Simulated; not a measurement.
**Ga3As3N: geometry relaxation (part 1 of 3)**

Ga3As3N (slab, 7 atoms in the cell), computed with DFT PBEsol, scalar-relativistic, plane waves, PAW, spin-polarised.

The structure derives from an entry of the Crystallography Open Database. The input holds or restrains some coordinates. Forces given for the steps count only the free coordinates. It belongs to a series of runs on one base structure; here: N put at a hollow Ga-Ga site. Figures and captions count atoms from 1; the log counts them from 0 in places.

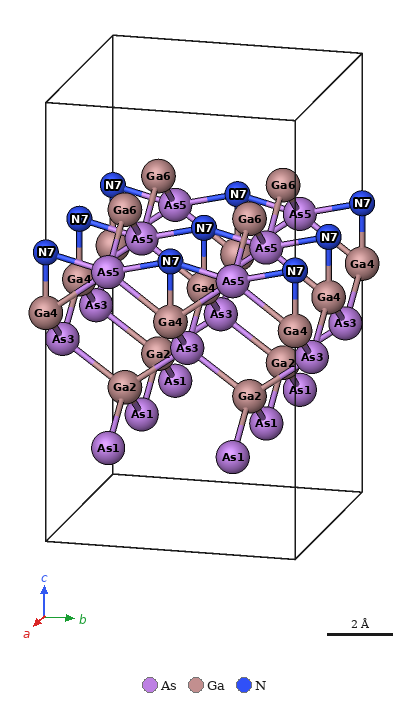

Fig. 1: The structure as given in the input (ball-and-stick view of the 2 × 2 repeat of the cell, with the vacuum cut short, seen slightly off an axis; atoms are numbered from 1 in the order of the input). An atom can appear more than once, as a periodic image.

## Summary

- outcome: converged under the restraints of the input
- electrons treated: 89
- free energy: −26043.3874 eV
- work function, top face: 4.18 eV
- work function, bottom face: 5.92 eV
- Fermi energy: −0.608 eV
- gap on the k-point mesh: none (metallic)
- net moment of the cell: 0.23 μB
- integrated absolute moment: 0.24 μB
- final volume: 417.38 Å³
- work function (upper face): 4.18 eV
- largest force (length of the vector) at the end, held atoms and coordinates included: 0.514 eV/Å
- hardware: 2 threads of Arm Neoverse V1, 24 GiB of memory available, shared host
- wall time: 7.9 min (CPU time 16 min)
- peak memory: 1 GiB

## Notes

Warnings of the run: some starting moments were not kept.

## The input
```yaml
crystal:
  lattice:
    - [4.0010046534, 0.0, 0.0]
    - [0.0, 4.0010046534, 0.0]
    - [0.0, 0.0, 26.072843805]
  atoms:
    - { symbol: As, position: [0.0, 0.5, 0.3260097005] }
    - { symbol: Ga, position: [0.5, 0.5, 0.3802641874] }
    - { symbol: As, position: [0.5, 0.0, 0.4345186742] }
    - { symbol: Ga, position: [0.0, 0.0, 0.4875762979] }
    - { symbol: As, position: [0.0, 0.5, 0.5432930563] }
    - { symbol: Ga, position: [0.5, 0.5, 0.5996530515] }
    - { symbol: "N", position: [0.0, 1.0, 0.5620660507], spin: 3.0 }
basis:
  ecutwfc: 420
kpoints:
  mp_grid: { grid: [7, 7, 1] }
hamiltonian:
  xc: pbesol
scf:
  occupations: { method: gaussian, width: 0.05 }
output:
  forces: true
  eigenvalues: true
  populations: true
magnetization:
  spin_polarized: true
relax:
  adjacent_minimum: "off"
  f_tol: 0.03
  max_steps: 70
  constraints: [{ sites: [0, 1, 2] }]
efield:
  axis: 3
  dipole_correction: true
  ramp_width: 0.04
```

Launch command:
```bash
dft run input.yaml --threads 2 --pin off --max-ram 5120MiB --backend cpu --events-out ev --progress --plain --runs-dir out
```

## Log
```
Engine: dft, aarch64-unknown-linux-gnu
Pseudopotentials: kind: paw
Pseudopotential: As, paw, valence charge 15, recommended cutoff 420 eV (normal), As.paw
Pseudopotential: Ga, paw, valence charge 13, recommended cutoff 420 eV (normal), Ga.paw
Pseudopotential: N, paw, valence charge 5, recommended cutoff 420 eV (normal), N.paw
Functional definition: PBEsol
  exchange = pbesol_x
  correlation = pbesol_c
Crystal: 7 atoms, lattice volume = 417.375 Å³
Basis set: ecut = 420 eV, 8175 PW (Γ), exchange–correlation on 54×54×360 points (8 copies of the dense FFT grid, shifted against one another)
Bands: 56, of which v1, the nominal top of the filled ones, is band 45 counted from 1 (44 counted from 0)
Symmetry: 4 space group operations
k-points: 16 of 49
Non-local potential: As, projectors of the file, l = 0: 2, l = 1: 2, l = 2: 3, l = 3: 1
Non-local potential: Ga, projectors of the file, l = 0: 2, l = 1: 2, l = 2: 3, l = 3: 1
Non-local potential: N, projectors of the file, l = 0: 2, l = 1: 2, l = 2: 1
PAW form: soft (Blöchl's): semilocal exchange-correlation on the pseudo side does not see the compensation charge
PAW frozen core: As, regenerated for the run's functional, and the local potential with it (the file was generated under x = pbe(κ = 0.804, μ = 0.2195149727645171), c = pbe(β = 0.06672455060314922))
PAW frozen core: Ga, regenerated for the run's functional, and the local potential with it (the file was generated under x = pbe(κ = 0.804, μ = 0.2195149727645171), c = pbe(β = 0.06672455060314922))
PAW frozen core: N, regenerated for the run's functional, and the local potential with it (the file was generated under x = pbe(κ = 0.804, μ = 0.2195149727645171), c = pbe(β = 0.06672455060314922))
PAW one-centre angular grid: As, 590 points (default); XC on 64 Gauss nodes
PAW one-centre angular grid: Ga, 590 points (default); XC on 64 Gauss nodes
PAW one-centre angular grid: N, 110 points (default); XC on 64 Gauss nodes
Initial density: superposition of atomic densities (neutral atoms: chi_scale 0, normalization atom)
Starting moments: Σ|m| = 3 μB on 1 of 7 sites
Initial wavefunctions: pseudopotential atomic-orbital guess
Functional: x = pbesol(κ = 0.804, μ = 0.12345679012345678), c = pbesol(β = 0.046)
SCF iter   1: F=—  HF=-26042.652339 eV  |F-HF|=—  |Δ(HF+E_count)|=         —  Δρ=3.99e-2 (↑1.56e-2 ↓3.99e-2)  dr2=9.89e0  dr2_m=2.37e0  M=0.476 μB ∫|m|=1.231 μB  β_m=0.30  ethr=3.10e-3  p=-0.000 e·Å  D=-2.99e-6 V/Å  ΔV_dip=0.00 eV  dr2_dipole=1.25e0  V_vac-E_F(+/−)=6.15/6.15 eV  ⟨swp⟩=7.0  Hψ=7577  notcnv=0  defer=2
efield: sawtooth ramp at fractional position 0.9428 (placed from the atoms, in the widest stretch of the axis that holds none; the zero of the levels goes with the place), width 0.0400; the density the first Hamiltonian is built on has a dipole p = -0.000 e·Å; the dipole correction subtracts the counter field D = -2.99e-6 V/Å, which shifts the + side's vacuum level by +0.00 eV against the − side's; the planar-averaged density in the ramp window peaks in size at 4.9e-6 e/Å³
preconditioner: auto → LDOS  [metal: Δε(μ)=0.016 eV  Ē_g=13.840 eV  σ=0.050 eV  W_gap=0.18  n_scr=60 (ndim 8)  ℏωp=14.0 eV  f_vac=0.606  D(μ)=2.77/eV (n_scr^D=8)]
spin=Collinear: LDOS preconditioning applied to the charge; magnetization (m = ρ↑ − ρ↓) channel mixes plain (no charge-response kernel on spin).
SCF iter   2: F=—  HF=-26042.779646 eV  |F-HF|=—  |Δ(HF+E_count)|=   1.27e-1  Δρ=2.86e-2 (↑1.18e-2 ↓2.86e-2)  dr2=5.00e0  dr2_m=1.26e0  M=0.434 μB ∫|m|=1.071 μB  β_m=0.30  ethr=3.10e-3  p=0.030 e·Å  D=1.32e-2 V/Å  ΔV_dip=-0.34 eV  dr2_dipole=4.37e-1  V_vac-E_F(+/−)=5.86/6.20 eV  ⟨swp⟩=2.3  Hψ=2516  notcnv=0  defer=161  κ⁻¹=1.0e0(r=1)
SCF iter   3: F=—  HF=-26042.547903 eV  |F-HF|=—  |Δ(HF+E_count)|=   2.32e-1  Δρ=1.40e-2 (↑1.40e-2 ↓1.23e-2)  dr2=6.19e-1  dr2_m=6.14e-1  M=0.566 μB ∫|m|=0.982 μB  β_m=0.30  ethr=3.10e-3  p=0.084 e·Å  D=3.65e-2 V/Å  ΔV_dip=-0.95 eV  dr2_dipole=4.58e-2  V_vac-E_F(+/−)=5.07/6.02 eV  ⟨swp⟩=3.1  Hψ=2668  notcnv=0  defer=161  κ⁻¹=1.3e-2(r=2)
SCF iter   4: F=—  HF=-26042.811576 eV  |F-HF|=—  |Δ(HF+E_count)|=   2.64e-1  Δρ=1.42e-2 (↑7.07e-3 ↓1.42e-2)  dr2=7.63e-1  dr2_m=4.03e-1  M=0.440 μB ∫|m|=0.852 μB  β_m=0.30  ethr=6.96e-4  p=0.068 e·Å  D=2.96e-2 V/Å  ΔV_dip=-0.77 eV  dr2_dipole=1.66e-2  V_vac-E_F(+/−)=5.20/5.97 eV  ⟨swp⟩=2.8  Hψ=2930  notcnv=0  defer=167  κ⁻¹=6.0e-3(r=3)
SCF iter   5: F=—  HF=-26042.859607 eV  |F-HF|=—  |Δ(HF+E_count)|=   4.80e-2  Δρ=9.95e-3 (↑5.84e-3 ↓9.95e-3)  dr2=2.58e-1  dr2_m=2.32e-1  M=0.452 μB ∫|m|=0.785 μB  β_m=0.30  ethr=6.96e-4  p=0.080 e·Å  D=3.46e-2 V/Å  ΔV_dip=-0.90 eV  dr2_dipole=4.17e-2  V_vac-E_F(+/−)=4.93/5.84 eV  ⟨swp⟩=2.0  Hψ=1945  notcnv=0  defer=167  κ⁻¹=3.1e-3(r=4)
SCF iter   6: F=—  HF=-26042.900331 eV  |F-HF|=—  |Δ(HF+E_count)|=   4.07e-2  Δρ=6.87e-3 (↑6.07e-3 ↓6.87e-3)  dr2=7.42e-2  dr2_m=1.57e-1  M=0.403 μB ∫|m|=0.702 μB  β_m=0.30  ethr=2.90e-4  p=0.091 e·Å  D=3.96e-2 V/Å  ΔV_dip=-1.03 eV  dr2_dipole=2.93e-2  V_vac-E_F(+/−)=4.76/5.79 eV  ⟨swp⟩=2.2  Hψ=2131  notcnv=0  defer=172  κ⁻¹=1.0e-4(r=5)
SCF iter   7: F=—  HF=-26042.945481 eV  |F-HF|=—  |Δ(HF+E_count)|=   4.52e-2  Δρ=5.98e-3 (↑4.85e-3 ↓5.98e-3)  dr2=3.39e-2  dr2_m=1.11e-1  M=0.358 μB ∫|m|=0.631 μB  β_m=0.30  ethr=8.34e-5  p=0.099 e·Å  D=4.29e-2 V/Å  ΔV_dip=-1.12 eV  dr2_dipole=8.83e-3  V_vac-E_F(+/−)=4.71/5.82 eV  ⟨swp⟩=1.8  Hψ=1907  notcnv=0  defer=171  κ⁻¹=5.4e-5(r=6)
SCF iter   8: F=—  HF=-26042.975792 eV  |F-HF|=—  |Δ(HF+E_count)|=   3.03e-2  Δρ=5.02e-3 (↑5.02e-3 ↓4.45e-3)  dr2=7.08e-3  dr2_m=8.53e-2  M=0.305 μB ∫|m|=0.548 μB  β_m=0.60  ethr=3.81e-5  p=0.113 e·Å  D=4.88e-2 V/Å  ΔV_dip=-1.27 eV  dr2_dipole=7.47e-4  V_vac-E_F(+/−)=4.56/5.83 eV  ⟨swp⟩=2.0  Hψ=2301  notcnv=0  defer=171
Mixer restart at iter 8: flushing history
spin-set hold released at iteration 8 (site moments contracting): the magnetisation degrees of freedom join the quasi-Newton model from the next iteration; the mixer history was flushed
SCF iter   9: F=—  HF=-26043.016333 eV  |F-HF|=—  |Δ(HF+E_count)|=   4.05e-2  Δρ=3.31e-3 (↑3.31e-3 ↓2.89e-3)  dr2=4.21e-3  dr2_m=3.66e-2  M=0.262 μB ∫|m|=0.457 μB  β_m=0.61  ethr=7.95e-6  p=0.112 e·Å  D=4.87e-2 V/Å  ΔV_dip=-1.27 eV  dr2_dipole=5.44e-4  V_vac-E_F(+/−)=4.57/5.83 eV  ⟨swp⟩=2.2  Hψ=2812  notcnv=0  defer=168
density mixer auto → msr1: a metal under ldos (density of states about μ 0.80 of a free-electron gas's, 60 screened modes)
SCF iter  10: F=—  HF=-26043.058259 eV  |F-HF|=—  |Δ(HF+E_count)|=   4.19e-2  Δρ=1.07e-3 (↑5.24e-4 ↓1.07e-3)  dr2=1.11e-2  dr2_m=2.15e-3  M=0.170 μB ∫|m|=0.239 μB  β_m=0.81  ethr=4.73e-6  p=0.112 e·Å  D=4.84e-2 V/Å  ΔV_dip=-1.26 eV  dr2_dipole=2.42e-3  V_vac-E_F(+/−)=4.58/5.85 eV  ⟨swp⟩=3.0  Hψ=3274  notcnv=0  defer=169
SCF iter  11: F=—  HF=-26043.062815 eV  |F-HF|=—  |Δ(HF+E_count)|=   4.56e-3  Δρ=7.68e-4 (↑4.12e-4 ↓7.68e-4)  dr2=4.74e-3  dr2_m=1.27e-3  M=0.174 μB ∫|m|=0.218 μB  β_m=0.90  ethr=4.73e-6  p=0.112 e·Å  D=4.85e-2 V/Å  ΔV_dip=-1.26 eV  dr2_dipole=1.28e-3  V_vac-E_F(+/−)=4.58/5.85 eV  ⟨swp⟩=2.0  Hψ=2808  notcnv=0  defer=172
SCF iter  12: F=—  HF=-26043.065656 eV  |F-HF|=—  |Δ(HF+E_count)|=   2.84e-3  Δρ=4.00e-4 (↑1.94e-4 ↓4.00e-4)  dr2=4.62e-3  dr2_m=2.11e-4  M=0.193 μB ∫|m|=0.202 μB  β_m=0.80  ethr=4.73e-6  p=0.112 e·Å  D=4.83e-2 V/Å  ΔV_dip=-1.26 eV  dr2_dipole=1.23e-3  V_vac-E_F(+/−)=4.58/5.85 eV  ⟨swp⟩=2.0  Hψ=2587  notcnv=0  defer=172
SCF iter  13: F=—  HF=-26043.065831 eV  |F-HF|=—  |Δ(HF+E_count)|=   1.75e-4  Δρ=2.32e-4 (↑1.37e-4 ↓2.32e-4)  dr2=9.75e-4  dr2_m=9.46e-5  M=0.214 μB ∫|m|=0.222 μB  β_m=0.78  ethr=4.73e-6  p=0.111 e·Å  D=4.83e-2 V/Å  ΔV_dip=-1.26 eV  dr2_dipole=2.67e-4  V_vac-E_F(+/−)=4.58/5.84 eV  ⟨swp⟩=1.1  Hψ=1667  notcnv=0  defer=172
SCF iter  14: F=—  HF=-26043.066138 eV  |F-HF|=—  |Δ(HF+E_count)|=   3.08e-4  Δρ=9.43e-5 (↑8.95e-5 ↓9.43e-5)  dr2=4.92e-5  dr2_m=2.50e-5  M=0.238 μB ∫|m|=0.246 μB  β_m=0.78  ethr=1.09e-6  p=0.111 e·Å  D=4.83e-2 V/Å  ΔV_dip=-1.26 eV  dr2_dipole=5.88e-6  V_vac-E_F(+/−)=4.59/5.84 eV  ⟨swp⟩=2.0  Hψ=2379  notcnv=0  defer=172
SCF iter  15: F=—  HF=-26043.066237 eV  |F-HF|=—  |Δ(HF+E_count)|=   9.88e-5  Δρ=5.90e-5 (↑5.58e-5 ↓5.90e-5)  dr2=1.88e-4  dr2_m=5.78e-6  M=0.253 μB ∫|m|=0.262 μB  β_m=0.78  ethr=2.53e-8  p=0.111 e·Å  D=4.82e-2 V/Å  ΔV_dip=-1.26 eV  dr2_dipole=4.41e-5  V_vac-E_F(+/−)=4.59/5.84 eV  ⟨swp⟩=15.5  Hψ=9256  notcnv=0
SCF iter  16: F=—  HF=-26043.066236 eV  |F-HF|=—  |Δ(HF+E_count)|=   8.66e-7  Δρ=3.10e-5 (↑2.79e-5 ↓3.10e-5)  dr2=1.25e-5  dr2_m=2.47e-6  M=0.254 μB ∫|m|=0.263 μB  β_m=0.75  ethr=2.53e-8  p=0.111 e·Å  D=4.83e-2 V/Å  ΔV_dip=-1.26 eV  dr2_dipole=1.01e-6  V_vac-E_F(+/−)=4.59/5.85 eV  ⟨swp⟩=6.8  Hψ=6763  notcnv=0
SCF iter  17: F=—  HF=-26043.066243 eV  |F-HF|=—  |Δ(HF+E_count)|=   7.06e-6  Δρ=1.22e-5 (↑1.22e-5 ↓8.38e-6)  dr2=8.74e-7  dr2_m=3.30e-7  M=0.258 μB ∫|m|=0.268 μB  β_m=0.74  ethr=1.41e-8  p=0.111 e·Å  D=4.82e-2 V/Å  ΔV_dip=-1.26 eV  dr2_dipole=1.52e-7  V_vac-E_F(+/−)=4.59/5.85 eV  ⟨swp⟩=9.2  Hψ=6758  notcnv=0
SCF iter  18: F=—  HF=-26043.066244 eV  |F-HF|=—  |Δ(HF+E_count)|=   9.09e-7  Δρ=6.95e-6 (↑6.95e-6 ↓3.96e-6)  dr2=4.63e-7  dr2_m=9.28e-8  M=0.259 μB ∫|m|=0.270 μB  β_m=0.78  ethr=9.81e-10  p=0.111 e·Å  D=4.82e-2 V/Å  ΔV_dip=-1.26 eV  dr2_dipole=1.07e-7  V_vac-E_F(+/−)=4.59/5.85 eV  ⟨swp⟩=7.2  Hψ=5948  notcnv=0
SCF iter  19: F=-26043.066244 eV  HF=-26043.066244 eV  |F-HF|=2.00e-8  |Δ(HF+E_count)|=   2.50e-7  Δρ=2.98e-6 (↑2.98e-6 ↓2.56e-6)  dr2=5.45e-8  dr2_m=1.82e-8  M=0.260 μB ∫|m|=0.271 μB  ethr=5.20e-10  p=0.111 e·Å  D=4.82e-2 V/Å  ΔV_dip=-1.26 eV  dr2_dipole=3.13e-9  V_vac-E_F(+/−)=4.59/5.85 eV  ⟨swp⟩=5.8  Hψ=5210  notcnv=0
SCF 1 converged in 19 iterations: F = -26043.066244 eV  dr2 = 5.45e-8
  greatest PAW one-centre occupation: 1.000 electrons in one spin orbital (limit 2), on the As atom at site 4 (counted from 0), in its partial waves of l = 2
relax step   1: F+E_penalty+E_count = -26043.06624422 eV  Δ(F+E_penalty+E_count) = +0.000e0 eV  max|allowed force component| = 1.641e0 eV/Å  Δτ_max = 0.0000 Å  (19 SCF iters, dr2 threshold 2.25e-5 eV, accepted)
Initial density: handed on by an earlier stage of this run
Starting moments: Σ|m| = 3 μB on 1 of 7 sites; this step starts from the density that it was given
Initial wavefunctions: those handed on with the density
iter 1 solved again at ethr=1.76e-4 eV; its pass at ethr=3.10e-3 eV (dr2=1.56e-1 eV) is discarded
SCF iter   1: F=—  HF=-26043.257307 eV  |F-HF|=—  |Δ(HF+E_count)|=         —  Δρ=1.53e-3 (↑1.52e-3 ↓1.53e-3)  dr2=1.53e-1  dr2_m=5.09e-5  M=0.280 μB ∫|m|=0.289 μB  β_m=1.20  ethr=1.76e-4  p=0.111 e·Å  D=4.82e-2 V/Å  ΔV_dip=-1.26 eV  dr2_dipole=4.96e-2  V_vac-E_F(+/−)=4.56/5.81 eV  ⟨swp⟩=1.1  Hψ=6400  notcnv=0  defer=169
efield: sawtooth ramp at fractional position 0.9428 (handed on by an earlier solve), width 0.0400; the density the first Hamiltonian is built on has a dipole p = 0.111 e·Å; the dipole correction subtracts the counter field D = 4.82e-2 V/Å, which shifts the + side's vacuum level by -1.26 eV against the − side's; the planar-averaged density in the ramp window peaks in size at 3.7e-6 e/Å³
preconditioner: auto → LDOS  [metal: Δε(μ)=0.027 eV  Ē_g=13.880 eV  σ=0.050 eV  W_gap=0.29  n_scr=60 (ndim 8)  ℏωp=14.0 eV  f_vac=0.609  D(μ)=5.77/eV (n_scr^D=16)]
spin=Collinear: LDOS preconditioning applied to the charge; magnetization (m = ρ↑ − ρ↓) channel mixes plain (no charge-response kernel on spin).
SCF iter   2: F=—  HF=-26043.255066 eV  |F-HF|=—  |Δ(HF+E_count)|=   2.24e-3  Δρ=1.12e-3 (↑1.12e-3 ↓1.11e-3)  dr2=9.72e-2  dr2_m=1.62e-5  M=0.302 μB ∫|m|=0.311 μB  β_m=0.63  ethr=1.72e-4  p=0.113 e·Å  D=4.91e-2 V/Å  ΔV_dip=-1.28 eV  dr2_dipole=3.22e-2  V_vac-E_F(+/−)=4.54/5.82 eV  ⟨swp⟩=1.0  Hψ=1618  notcnv=0  defer=169
density mixer auto → msr1: a metal under ldos (density of states about μ 0.79 of a free-electron gas's, 60 screened modes)
SCF iter   3: F=—  HF=-26043.251834 eV  |F-HF|=—  |Δ(HF+E_count)|=   3.23e-3  Δρ=3.69e-4 (↑3.69e-4 ↓1.60e-4)  dr2=9.13e-3  dr2_m=1.16e-4  M=0.349 μB ∫|m|=0.361 μB  β_m=0.69  ethr=1.09e-4  p=0.120 e·Å  D=5.19e-2 V/Å  ΔV_dip=-1.35 eV  dr2_dipole=3.29e-3  V_vac-E_F(+/−)=4.51/5.86 eV  ⟨swp⟩=1.8  Hψ=1712  notcnv=0  defer=169
SCF iter   4: F=—  HF=-26043.251889 eV  |F-HF|=—  |Δ(HF+E_count)|=   5.46e-5  Δρ=1.84e-4 (↑1.84e-4 ↓1.53e-4)  dr2=3.97e-4  dr2_m=4.76e-5  M=0.345 μB ∫|m|=0.359 μB  β_m=0.65  ethr=1.03e-5  p=0.122 e·Å  D=5.28e-2 V/Å  ΔV_dip=-1.38 eV  dr2_dipole=9.26e-5  V_vac-E_F(+/−)=4.50/5.88 eV  ⟨swp⟩=2.0  Hψ=1799  notcnv=0  defer=169
iter 5 did not close the SCF: its close was put off for a magnetic moment that had not settled (scf_convergence_deferred on its scf_iter line)
SCF iter   5: F=-26043.251795 eV  HF=-26043.251866 eV  |F-HF|=7.13e-5  |Δ(HF+E_count)|=   2.29e-5  Δρ=9.39e-5 (↑7.21e-5 ↓9.39e-5)  dr2=6.10e-5  dr2_m=1.48e-5  M=0.339 μB ∫|m|=0.353 μB  β_m=0.61  ethr=1.12e-7  p=0.122 e·Å  D=5.30e-2 V/Å  ΔV_dip=-1.38 eV  dr2_dipole=9.42e-6  V_vac-E_F(+/−)=4.50/5.88 eV  ⟨swp⟩=11.0  Hψ=9038  notcnv=0
iter 6 did not close the SCF: its close was put off for a magnetic moment that had not settled (scf_convergence_deferred on its scf_iter line)
SCF iter   6: F=-26043.251870 eV  HF=-26043.251871 eV  |F-HF|=1.58e-6  |Δ(HF+E_count)|=   5.36e-6  Δρ=4.45e-5 (↑3.40e-5 ↓4.45e-5)  dr2=8.56e-6  dr2_m=5.12e-6  M=0.334 μB ∫|m|=0.348 μB  β_m=0.72  ethr=6.86e-8  p=0.122 e·Å  D=5.30e-2 V/Å  ΔV_dip=-1.38 eV  dr2_dipole=1.83e-6  V_vac-E_F(+/−)=4.50/5.88 eV  ⟨swp⟩=7.3  Hψ=6955  notcnv=0
iter 7 did not close the SCF: its close was put off for a magnetic moment that had not settled (scf_convergence_deferred on its scf_iter line)
SCF iter   7: F=-26043.251883 eV  HF=-26043.251882 eV  |F-HF|=1.04e-6  |Δ(HF+E_count)|=   1.08e-5  Δρ=1.65e-5 (↑1.56e-5 ↓1.65e-5)  dr2=2.87e-7  dr2_m=9.54e-7  M=0.330 μB ∫|m|=0.344 μB  β_m=0.79  ethr=9.62e-9  p=0.122 e·Å  D=5.30e-2 V/Å  ΔV_dip=-1.38 eV  dr2_dipole=4.46e-9  V_vac-E_F(+/−)=4.50/5.88 eV  ⟨swp⟩=7.5  Hψ=6251  notcnv=0
iter 8 did not close the SCF: its close was put off for a magnetic moment that had not settled (scf_convergence_deferred on its scf_iter line)
SCF iter   8: F=-26043.251884 eV  HF=-26043.251884 eV  |F-HF|=7.33e-8  |Δ(HF+E_count)|=   2.20e-6  Δρ=5.88e-6 (↑5.88e-6 ↓5.10e-6)  dr2=2.39e-7  dr2_m=1.04e-7  M=0.328 μB ∫|m|=0.341 μB  β_m=0.81  ethr=3.23e-10  p=0.122 e·Å  D=5.30e-2 V/Å  ΔV_dip=-1.38 eV  dr2_dipole=6.65e-8  V_vac-E_F(+/−)=4.50/5.88 eV  ⟨swp⟩=4.5  Hψ=5992  notcnv=0
SCF iter   9: F=-26043.251885 eV  HF=-26043.251885 eV  |F-HF|=1.51e-8  |Δ(HF+E_count)|=   2.99e-7  Δρ=2.22e-6 (↑2.22e-6 ↓1.67e-6)  dr2=7.18e-8  dr2_m=7.31e-9  M=0.327 μB ∫|m|=0.340 μB  ethr=2.68e-10  p=0.122 e·Å  D=5.30e-2 V/Å  ΔV_dip=-1.38 eV  dr2_dipole=1.17e-8  V_vac-E_F(+/−)=4.50/5.88 eV  ⟨swp⟩=3.9  Hψ=5698  notcnv=0
SCF 2 converged in 9 iterations: F = -26043.251885 eV  dr2 = 7.18e-8
relax step   2: F+E_penalty+E_count = -26043.25188472 eV  Δ(F+E_penalty+E_count) = -1.856e-1 eV  max|allowed force component| = 8.378e-1 eV/Å  Δτ_max = 0.1946 Å  (9 SCF iters, dr2 threshold 1.00e-4 eV, accepted)
[... from here on the SCF iterations and repeated set-up lines of each step are left out, up to the last step ...]
SCF 3 converged in 9 iterations: F = -26043.338075 eV  dr2 = 1.34e-7
relax step   3: F+E_penalty+E_count = -26043.33807506 eV  Δ(F+E_penalty+E_count) = -8.619e-2 eV  max|allowed force component| = 3.641e-1 eV/Å  Δτ_max = 0.1948 Å  (9 SCF iters, dr2 threshold 4.39e-5 eV, accepted)
SCF 4 converged in 11 iterations: F = -26043.375688 eV  dr2 = 1.18e-7
```
